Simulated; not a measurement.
## Single-point calculation of Li3Hg

Li3Hg (4 atoms in the cell), computed with DFT, PBEsol, plane waves, PAW, no spin polarisation.

The structure derives from an entry of the Crystallography Open Database. Figures and captions count atoms from 1; the log counts them from 0 in places.

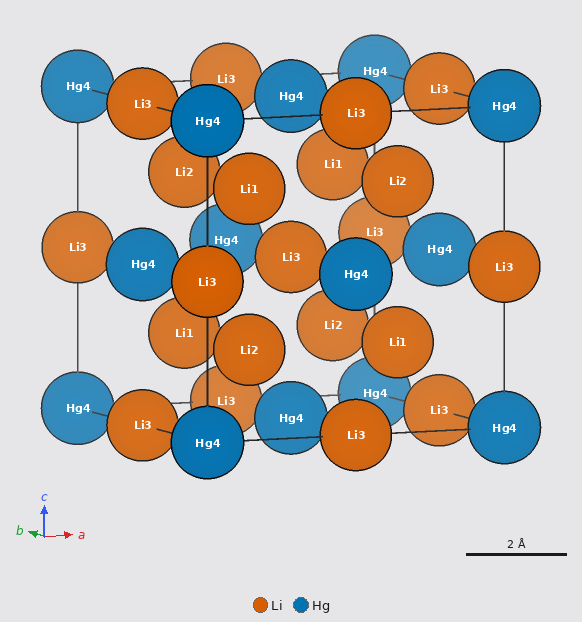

Figure 1. The input geometry (spheres-only view of the cell 4 times as large as that of the calculation, set on its symmetry axes, seen slightly off an axis; atoms are numbered from 1 in the order of the input).

The input
```yaml
crystal:
  lattice:
    - [4.6264816226, 0.0, 0.0]
    - [-2.3132408113, 4.0066506153, 0.0]
    - [2.3132408113, 1.3355502051, 3.7775064265]
  atoms:
    - { symbol: Li, position: [0.5, 0.75, 0.75] }
    - { symbol: Li, position: [0.5, 0.25, 0.25] }
    - { symbol: Li, position: [0.0, 0.5, 0.5] }
    - { symbol: Hg, position: [0.0, 0.0, 0.0] }
kpoints:
  mp_grid: { grid: [9, 9, 9] }
hamiltonian:
  xc: pbesol
scf:
  occupations: { method: gaussian, width: 0.1 }
output:
  forces: true
  eigenvalues: true
  stress: true
accuracy: low
```

Launched with:
```bash
dft run input.yaml --threads 2 --pin off --max-ram 5632MiB --backend cpu --events-out ev --progress --plain --runs-dir out
```

What the program printed
```
Engine: dft, aarch64-unknown-linux-gnu
Pseudopotentials: kind: paw
Pseudopotential: Li, paw, valence charge 3, recommended cutoff 420 eV (normal), Li.paw
Pseudopotential: Hg, paw, valence charge 20, recommended cutoff 420 eV (normal), Hg.paw
Functional definition: PBEsol
  exchange = pbesol_x
  correlation = pbesol_c
Crystal: 4 atoms, lattice volume = 70.022 Å³
Basis set: ecut = 420 eV, 1363 PW (Γ), exchange–correlation on 64×64×64 points (8 copies of the dense FFT grid, shifted against one another)
Bands: 19, of which v1, the nominal top of the filled ones, is band 15 counted from 1 (14 counted from 0)
Symmetry: 48 space group operations
Space group: Fm-3m (ITA 225), of the structure as read, at distance tolerance 4.1e-5 Å
k-points: 35 of 729
Non-local potential: Li, projectors of the file, l = 0: 3, l = 1: 2, l = 2: 1
Non-local potential: Hg, projectors of the file, l = 0: 3, l = 1: 2, l = 2: 2, l = 3: 1
PAW form: soft (Blöchl's): semilocal exchange-correlation on the pseudo side does not see the compensation charge
PAW frozen core: Hg, regenerated for the run's functional, and the local potential with it (the file was generated under x = pbe(κ = 0.804, μ = 0.2195149727645171), c = pbe(β = 0.06672455060314922))
PAW one-centre angular grid: Li, 110 points (default); XC on 64 Gauss nodes
PAW one-centre angular grid: Hg, 590 points (default); XC on 64 Gauss nodes
Initial density: superposition of atomic densities (neutral atoms: chi_scale 0, normalization atom), corrected by the library's trained network
Initial wavefunctions: pseudopotential atomic-orbital guess
Functional: x = pbesol(κ = 0.804, μ = 0.12345679012345678), c = pbesol(β = 0.046)
SCF iter   1: F=—  HF=-14278.221635 eV  |F-HF|=—  |Δ(HF+E_count)|=         —  Δρ=2.29e-3  dr2=3.26e-3  ethr=1.77e-3  ⟨swp⟩=4.4  Hψ=2722  notcnv=0
preconditioner: auto → Kerker (q_TF=auto, 2.356 Å⁻¹)  [metal: Δε(μ)=0.009 eV  Ē_g=9.314 eV  σ=0.100 eV  W_gap=0.05  n_scr=14 (ndim 8)  ℏωp=17.2 eV  f_vac=0.000  D(μ)=1.74/eV (n_scr^D=14)]
SCF iter   2: F=—  HF=-14278.219528 eV  |F-HF|=—  |Δ(HF+E_count)|=   2.11e-3  Δρ=9.50e-4  dr2=5.46e-4  ethr=1.12e-5  ⟨swp⟩=2.3  Hψ=1254  notcnv=0
SCF iter   3: F=—  HF=-14278.219020 eV  |F-HF|=—  |Δ(HF+E_count)|=   5.08e-4  Δρ=1.99e-4  dr2=4.14e-5  ethr=1.88e-6  ⟨swp⟩=2.0  Hψ=992  notcnv=0
SCF iter   4: F=—  HF=-14278.218993 eV  |F-HF|=—  |Δ(HF+E_count)|=   2.76e-5  Δρ=8.05e-5  dr2=4.99e-6  ethr=1.43e-7  ⟨swp⟩=2.2  Hψ=859  notcnv=0
SCF iter   5: F=—  HF=-14278.218992 eV  |F-HF|=—  |Δ(HF+E_count)|=   1.04e-6  Δρ=1.42e-5  dr2=1.79e-7  ethr=1.72e-8  ⟨swp⟩=2.7  Hψ=1018  notcnv=0
SCF iter   6: F=-14278.218992 eV  HF=-14278.218992 eV  |F-HF|=1.96e-8  |Δ(HF+E_count)|=   1.91e-8  Δρ=5.03e-6  dr2=3.01e-8  ethr=3.45e-10  ⟨swp⟩=5.5  Hψ=2159  notcnv=0
SCF 1 converged in 6 iterations: F = -14278.218992 eV  dr2 = 3.01e-8
  greatest PAW one-centre occupation: 1.000 electrons in one spin orbital (limit 2), on the Hg atom at site 3 (counted from 0), in its partial waves of l = 0
SCF converged after 6 iterations
Free energy (F): -14278.218992 eV
Harris-Foulkes:  -14278.218992 eV  (|F-HF|=1.96e-8)
Internal energy: -14278.210297 eV  (E = F + TS)
E sigma→0 (E₀):  -14278.214644 eV
Entropy (-TS):   -0.008695 eV (-2.174 meV/atom)
Fermi energy:    6.295005 eV
--- Per-component energies (eV) ---
  E_band       = -788.268452
  E_kinetic    = 669.067887
  E_local      = -3847.677221  (includes V_loc(G=0)·N_el)
  E_nonlocal   = -25.655475
  E_hartree    = 1598.098821
  E_xc         = -250.790139
  E_vxc        = -303.009869  (∫ρ·V_xc dr)
  E_paw        = -9858.221272  (= ΣΔE_a)
  E_vpaw       = -477.201932  (= ΣTr[D̂ρ^β])
  E_aug_tail   = 0.000935  (compensation charges beyond the density's cutoff)
  E_ewald      = -2563.362484
  E_core_change = 0.328651  (= ΣΔE_core)
  E_smearing   = -0.008695  (= −TS)
  E_closure    = 0.000000  (closes the sum)
  Σ components = -14278.218992   (vs F -14278.218992, Δ=0.00e0)
--- Forces (eV/Å), atoms counted from 1 ---
  atom   1  Li     0.00000000     0.00000000    -0.00000000
  atom   2  Li    -0.00000000    -0.00000000     0.00000000
  atom   3  Li     0.00000000     0.00000000     0.00000000
  atom   4  Hg    -0.00000000    -0.00000000    -0.00000000
  max |Σ_I F_I| component: 5.78e-18 eV/Å
--- Stress (GPa, compression-positive) ---
       -1.063640      -0.000000      -0.000000
        0.000000      -1.063640       0.000000
       -0.000000       0.000000      -1.063640
  P = ⅓ Tr σ = -1.0636 GPa (-10.636 kbar)
--- Band table (eV; the first three rows and the last of 35) ---
  k-point 0: bands = ["-109.0312", "-57.3843", "-57.3843", "-57.3843", "-39.5674", "-39.1796", "-39.1711", "-0.9056", "-0.9056", "-0.9056", "-0.7393", "-0.7393", "-0.1963", "9.4459", "9.4459", "9.4459", "10.8847", "10.8847", "10.8847"]
  k-point 1: bands = ["-109.0312", "-57.3843", "-57.3843", "-57.3843", "-39.5673", "-39.1794", "-39.1714", "-0.9004", "-0.8952", "-0.8952", "-0.7423", "-0.7423", "-0.0973", "8.1084", "9.1846", "9.1846", "11.2814", "11.3685", "11.3685"]
  k-point 2: bands = ["-109.0312", "-57.3844", "-57.3843", "-57.3843", "-39.5670", "-39.1788", "-39.1722", "-0.8923", "-0.8753", "-0.8753", "-0.7425", "-0.7425", "0.1984", "6.4084", "8.8118", "8.8118", "10.8814", "10.8814", "11.1822"]
  k-point 34: bands = ["-109.0312", "-57.3844", "-57.3844", "-57.3844", "-39.5662", "-39.1761", "-39.1754", "-0.8458", "-0.8380", "-0.8043", "-0.7320", "-0.7243", "1.6515", "4.9469", "5.3421", "5.8482", "10.5921", "12.1953", "12.4129"]
```

Key numbers

```json
{"quantity": "outcome", "value": "converged"}
{"quantity": "space group (tolerance 0.01 Å)", "value": "Fm-3m (225)"}
{"quantity": "electrons treated", "value": "29"}
{"quantity": "free energy", "value": "−14278.2190 eV"}
{"quantity": "Fermi energy", "value": "6.295 eV"}
{"quantity": "gap on the k-point mesh", "value": "none (metallic)"}
{"quantity": "pressure", "value": "−1.06 GPa"}
{"quantity": "largest force (length of the vector)", "value": "under 0.001 eV/Å"}
{"quantity": "hardware", "value": "2 threads of Arm Neoverse V1, 24 GiB of memory available, shared host"}
{"quantity": "wall time", "value": "1.3 s (CPU time 2.4 s)"}
{"quantity": "peak memory", "value": "0.34 GiB"}
```

Settings chosen away from the usual ones: hamiltonian.xc set to pbesol (from pbe); accuracy set to low; basis.ecutwfc removed. These settings are looser than, or depart from, a standard set-up, so the numbers are not reference values for this system. The input asks for low accuracy. Spin–orbit coupling is left out, which matters for Hg.
